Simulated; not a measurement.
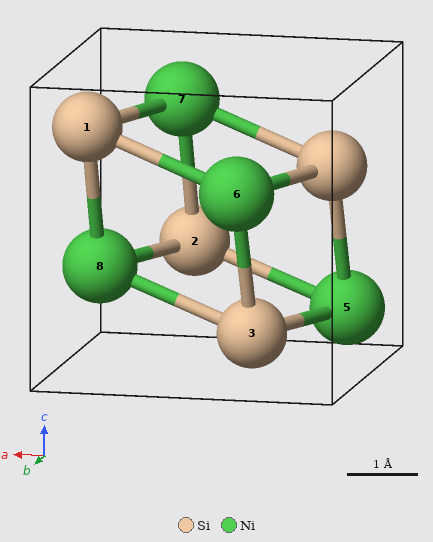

*The structure as given in the input (ball-and-stick view of the cell of the calculation, seen at an oblique angle; atoms are numbered from 1 in the order of the input).*

Near neighbours in the crystal (not all of them lie inside the picture): Si has 7 Ni at 2.34 to 2.42 Å; Ni has 7 Si at 2.34 to 2.42 Å.

# Single-point calculation, with input and output: NiSi

System: NiSi (8 atoms in the cell).
Method: DFT, r2SCAN, plane waves, PAW, no spin polarisation.

The structure derives from an entry of the Crystallography Open Database. Figures and captions count atoms from 1; the log counts them from 0 in places.

## Input
```yaml
crystal:
  lattice:
    - [4.4648002886, 0.0, 0.0]
    - [0.0, 4.4648002886, 0.0]
    - [0.0, 0.0, 4.4648002886]
  atoms:
    - { symbol: Si, position: [0.8467721489, 0.8467721489, 0.8467721489] }
    - { symbol: Si, position: [0.6532278511, 0.1532278511, 0.3467721489] }
    - { symbol: Si, position: [0.3467721489, 0.6532278511, 0.1532278511] }
    - { symbol: Si, position: [0.1532278511, 0.3467721489, 0.6532278511] }
    - { symbol: Ni, position: [0.1487207753, 0.1487207753, 0.1487207753] }
    - { symbol: Ni, position: [0.3512792247, 0.8512792247, 0.6487207753] }
    - { symbol: Ni, position: [0.6487207753, 0.3512792247, 0.8512792247] }
    - { symbol: Ni, position: [0.8512792247, 0.6487207753, 0.3512792247] }
basis:
  ecutwfc: 500
kpoints:
  mp_grid: { grid: [6, 6, 6] }
hamiltonian:
  xc: r2scan
scf:
  occupations: { method: gaussian, width: 0.1 }
  initial_density: { chi_scale: 0.3 }
output:
  forces: true
  eigenvalues: true
  stress: true
```

Hardware: 1 thread of Arm Neoverse V2, 24 GiB of memory available, shared host.

Launched with:
```bash
dft run input.yaml --threads 1 --pin off --max-ram 3072MiB --backend cpu --events-out ev --progress --plain --runs-dir out
```

## Output
```
Engine: dft, aarch64-unknown-linux-gnu
Pseudopotentials: kind: paw
Pseudopotential: Si, paw, valence charge 4, recommended cutoff 500 eV (meta_gga), Si.paw
Pseudopotential: Ni, paw, valence charge 18, recommended cutoff 500 eV (meta_gga), Ni.paw
Functional definition: r2SCAN
  parameter k0 = 0.174
  parameter k1 = 0.065
  parameter a1 = 4.9479
  exchange = r2scan_x(k0 = k0, k1 = k1, a1 = a1)
  correlation = r2scan_c
Crystal: 8 atoms, lattice volume = 89.003 Å³
Basis set: ecut = 500 eV, 2301 PW (Γ), exchange–correlation on 144×144×144 points (64 copies of the dense FFT grid, shifted against one another)
Bands: 53, of which v1, the nominal top of the filled ones, is band 44 counted from 1 (43 counted from 0)
Symmetry: 12 space group operations
Space group: P213 (ITA 198), of the structure as read, at distance tolerance 4.5e-5 Å
k-points: 24 of 216 (time reversal used)
Non-local potential: Si, projectors of the file, l = 0: 2, l = 1: 2, l = 2: 2
Non-local potential: Ni, projectors of the file, l = 0: 3, l = 1: 2, l = 2: 3, l = 3: 1
PAW form: soft (Blöchl's): semilocal exchange-correlation on the pseudo side does not see the compensation charge
PAW frozen core: Si, regenerated for the run's functional (the file was generated under x = pbe(κ = 0.804, μ = 0.2195149727645171), c = pbe(β = 0.06672455060314922))
PAW frozen core: Ni, regenerated for the run's functional (the file was generated under x = pbe(κ = 0.804, μ = 0.2195149727645171), c = pbe(β = 0.06672455060314922))
PAW one-centre angular grid: Si, 302 points (default); XC on 160 Gauss nodes
PAW one-centre angular grid: Ni, 590 points (default); XC on 160 Gauss nodes
Initial density: superposition of atomic densities (chi_scale 0.3, normalization cell, long waves kept (reshape's long-wave potential 0.00 eV rms))
Initial wavefunctions: pseudopotential atomic-orbital guess
Functional: x = r2scan, c = r2scan; τ floored in thin density (d = 2e-4 eV/Å³)
SCF iter   1: F=—  HF=-25941.813623 eV  |F-HF|=—  |Δ(HF+E_count)|=         —  Δρ=1.32e-1  dr2=1.36e1  dr2_τ=3.00e-1  ethr=3.10e-3  ⟨swp⟩=7.2  Hψ=4962  notcnv=0  defer=2
preconditioner: auto → Resta (q_TF=auto, 2.723 Å⁻¹)  ε∞=13.9  [insulator: Δε(μ)=0.121 eV  Ē_g=8.203 eV  σ=0.100 eV  W_gap=0.60  n_scr=26 (ndim 8)  ℏωp=29.5 eV  f_vac=0.000  D(μ)=1.82/eV (n_scr^D=6)  ε∞_Penn≈13.9]
SCF iter   2: F=—  HF=-25941.711687 eV  |F-HF|=—  |Δ(HF+E_count)|=   1.02e-1  Δρ=1.11e-1  dr2=5.52e0  dr2_τ=6.28e-2  ethr=3.10e-3  ⟨swp⟩=3.5  Hψ=2843  notcnv=0  defer=70
preconditioner: auto → Kerker (q_TF=auto, 2.723 Å⁻¹)  [metal: Δε(μ)=0.063 eV  Ē_g=7.595 eV  σ=0.100 eV  W_gap=0.34  n_scr=26 (ndim 8)  ℏωp=29.5 eV  f_vac=0.000  D(μ)=3.14/eV (n_scr^D=26)]
SCF iter   3: F=—  HF=-25940.622864 eV  |F-HF|=—  |Δ(HF+E_count)|=    1.09e0  Δρ=3.67e-2  dr2=1.48e0  dr2_τ=3.29e-3  ethr=3.10e-3  ⟨swp⟩=3.1  Hψ=2645  notcnv=0  defer=60
SCF iter   4: F=—  HF=-25940.376186 eV  |F-HF|=—  |Δ(HF+E_count)|=   2.47e-1  Δρ=1.28e-2  dr2=9.04e-2  dr2_τ=3.73e-4  ethr=1.68e-3  ⟨swp⟩=2.0  Hψ=1643  notcnv=0  defer=60
SCF iter   5: F=—  HF=-25940.372479 eV  |F-HF|=—  |Δ(HF+E_count)|=   3.71e-3  Δρ=7.96e-3  dr2=4.63e-2  dr2_τ=4.24e-4  ethr=1.03e-4  ⟨swp⟩=2.0  Hψ=2078  notcnv=0  defer=60
SCF iter   6: F=—  HF=-25940.369502 eV  |F-HF|=—  |Δ(HF+E_count)|=   2.98e-3  Δρ=3.73e-3  dr2=8.54e-3  dr2_τ=4.95e-5  ethr=5.27e-5  ⟨swp⟩=1.0  Hψ=1212  notcnv=0  defer=60
SCF iter   7: F=—  HF=-25940.369459 eV  |F-HF|=—  |Δ(HF+E_count)|=   4.28e-5  Δρ=3.81e-4  dr2=7.85e-5  dr2_τ=1.91e-6  ethr=9.71e-6  ⟨swp⟩=2.6  Hψ=2121  notcnv=0  defer=60
SCF iter   8: F=—  HF=-25940.369514 eV  |F-HF|=—  |Δ(HF+E_count)|=   5.50e-5  Δρ=9.53e-5  dr2=7.54e-6  dr2_τ=1.83e-7  ethr=8.92e-8  ⟨swp⟩=2.1  Hψ=1985  notcnv=0  defer=60
SCF iter   9: F=—  HF=-25940.369517 eV  |F-HF|=—  |Δ(HF+E_count)|=   3.18e-6  Δρ=1.97e-5  dr2=3.37e-7  dr2_τ=3.42e-9  ethr=8.57e-9  ⟨swp⟩=2.0  Hψ=1817  notcnv=0  defer=60
SCF iter  10: F=-25940.369518 eV  HF=-25940.369518 eV  |F-HF|=4.97e-9  |Δ(HF+E_count)|=   2.57e-7  Δρ=4.03e-6  dr2=1.17e-8  dr2_τ=1.88e-10  ethr=1.14e-10  ⟨swp⟩=11.8  Hψ=6503  notcnv=0
SCF 1 converged in 10 iterations: F = -25940.369518 eV  dr2 = 1.17e-8
  greatest PAW one-centre occupation: 1.001 electrons in one spin orbital (limit 2), on the Ni atom at site 6 (counted from 0), in its partial waves of l = 1
```

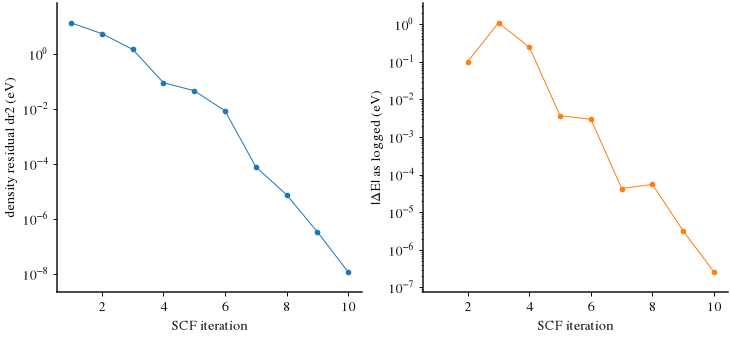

*Convergence of the self-consistent field: density residual dr2 and size of the energy change against the SCF iteration.*

The residual falls at every step.

```
SCF converged after 10 iterations
Free energy (F): -25940.369518 eV
Harris-Foulkes:  -25940.369518 eV  (|F-HF|=4.97e-9)
Internal energy: -25940.356417 eV  (E = F + TS)
E sigma→0 (E₀):  -25940.362967 eV
Entropy (-TS):   -0.013100 eV (-1.638 meV/atom)
Fermi energy:    16.972606 eV
--- Per-component energies (eV) ---
  E_band       = -1248.263287
  E_kinetic    = 1318.717866
  E_local      = -17215.127692  (includes V_loc(G=0)·N_el)
  E_nonlocal   = 2663.762710
  E_hartree    = 7448.061236
  E_xc         = -531.513125
  E_vxc        = -685.003331  (∫ρ·V_xc dr)
  E_paw        = -8664.531553  (= ΣΔE_a)
  E_vpaw       = -2271.503967  (= ΣTr[D̂ρ^β])
  E_aug_tail   = 0.000966  (compensation charges beyond the density's cutoff)
  E_vtau       = 44.776010  (kinetic-family band-sum trace: ∫τ·v_τ [+ j·A + Jᵃ·Aᵃ] dr)
  E_ewald      = -10958.220820
  E_core_change = -1.506006  (= ΣΔE_core)
  E_smearing   = -0.013100  (= −TS)
  E_closure    = 0.000000  (closes the sum)
  Σ components = -25940.369518   (vs F -25940.369518, Δ=0.00e0)
--- Forces (eV/Å), atoms counted from 1 ---
  atom   1  Si     0.00883834     0.00883834     0.00883834
  atom   2  Si    -0.00883834    -0.00883834     0.00883834
  atom   3  Si     0.00883834    -0.00883834    -0.00883834
  atom   4  Si    -0.00883834     0.00883834    -0.00883834
  atom   5  Ni    -0.00393426    -0.00393426    -0.00393426
  atom   6  Ni     0.00393426     0.00393426    -0.00393426
  atom   7  Ni    -0.00393426     0.00393426     0.00393426
  atom   8  Ni     0.00393426    -0.00393426     0.00393426
  max |Σ_I F_I| component: 9.63e-17 eV/Å
--- Stress (GPa, compression-positive) ---
       -0.075183       0.000000      -0.000000
        0.000000      -0.075183       0.000000
       -0.000000       0.000000      -0.075183
  P = ⅓ Tr σ = -0.0752 GPa (-0.752 kbar)
--- Band table (eV; the first three rows and the last of 24) ---
  k-point 0: bands = ["-91.0148", "-91.0089", "-91.0089", "-91.0089", "-50.0515", "-50.0515", "-50.0515", "-50.0285", "-49.9187", "-49.9187", "-49.9187", "-49.8974", "-49.8974", "-49.8890", "-49.8890", "-49.8890", "1.6887", "7.5196", "7.5196", "7.5196", "10.1163", "10.1163", "10.1163", "11.9266", "11.9266", "11.9266", "12.5555", "12.5555", "12.5695", "12.9068", "12.9068", "12.9068", "13.2950", "13.2950", "13.2950", "14.4343", "14.4343", "14.4343", "14.5316", "14.5316", "15.2059", "15.2059", "15.2059", "18.1282", "18.1282", "18.1282", "18.3637", "18.3637", "19.0444", "19.0444", "19.0444", "20.6506", "21.7669"]
  k-point 1: bands = ["-91.0145", "-91.0099", "-91.0088", "-91.0084", "-50.0539", "-50.0519", "-50.0475", "-50.0296", "-49.9231", "-49.9201", "-49.9127", "-49.8971", "-49.8959", "-49.8905", "-49.8902", "-49.8882", "1.9025", "6.3215", "7.6645", "8.2739", "9.6265", "10.2310", "10.8983", "11.2142", "11.5630", "12.3568", "12.5598", "12.5994", "12.8267", "12.8326", "12.9170", "12.9200", "13.2238", "13.2568", "13.5307", "14.2480", "14.2999", "14.4862", "14.5474", "14.6333", "15.0110", "15.1280", "15.7160", "17.3146", "17.4049", "17.5906", "17.9095", "18.9066", "19.4030", "19.4316", "20.0455", "20.8560", "21.3327"]
  k-point 2: bands = ["-91.0137", "-91.0111", "-91.0086", "-91.0082", "-50.0547", "-50.0530", "-50.0426", "-50.0328", "-49.9253", "-49.9230", "-49.9061", "-49.8965", "-49.8933", "-49.8928", "-49.8923", "-49.8884", "2.5337", "4.8715", "8.0767", "8.8283", "9.5487", "10.3635", "10.4882", "11.0069", "11.7416", "11.9627", "12.5424", "12.6881", "12.8676", "12.8967", "12.9995", "13.0382", "13.1998", "13.3961", "13.6003", "13.9250", "14.2591", "14.3885", "14.6016", "14.6178", "14.9219", "14.9343", "16.1634", "16.6853", "16.9070", "16.9828", "18.3775", "19.4604", "19.7792", "19.9183", "20.4718", "21.5066", "21.6343"]
  k-point 23: bands = ["-91.0104", "-91.0104", "-91.0104", "-91.0104", "-50.0462", "-50.0462", "-50.0462", "-50.0462", "-49.9164", "-49.9164", "-49.9164", "-49.9164", "-49.8878", "-49.8878", "-49.8878", "-49.8878", "6.1608", "6.1608", "6.1608", "6.1608", "8.6080", "8.6080", "8.6080", "8.6080", "12.5647", "12.5647", "12.5647", "12.5647", "12.8310", "12.8310", "12.8310", "12.8310", "14.0831", "14.0831", "14.0831", "14.0831", "14.1155", "14.1155", "14.1155", "14.1155", "15.0049", "15.0049", "15.0049", "15.0049", "21.6150", "21.6150", "21.6150", "21.6150", "21.7803", "21.7803", "21.7803", "21.7803", "23.7896"]
```

## Summary

- outcome: converged
- space group (tolerance 0.01 Å): P2₁3 (198)
- electrons treated: 88
- free energy: −25940.3695 eV
- Fermi energy: 16.973 eV
- gap on the k-point mesh: none (metallic)
- pressure: −0.08 GPa
- largest force (length of the vector): 0.015 eV/Å
- wall time: 35 s
- peak memory: 0.52 GiB

## Notes

Settings chosen away from the usual ones: scf.initial_density.chi_scale set to 0.3; kpoints.mp_grid.grid set to [6, 6, 6] (from [8, 8, 8]). These settings are looser than, or depart from, a standard set-up, so the numbers are not reference values for this system. The run has no spin polarisation, so a magnetic state may lie lower.
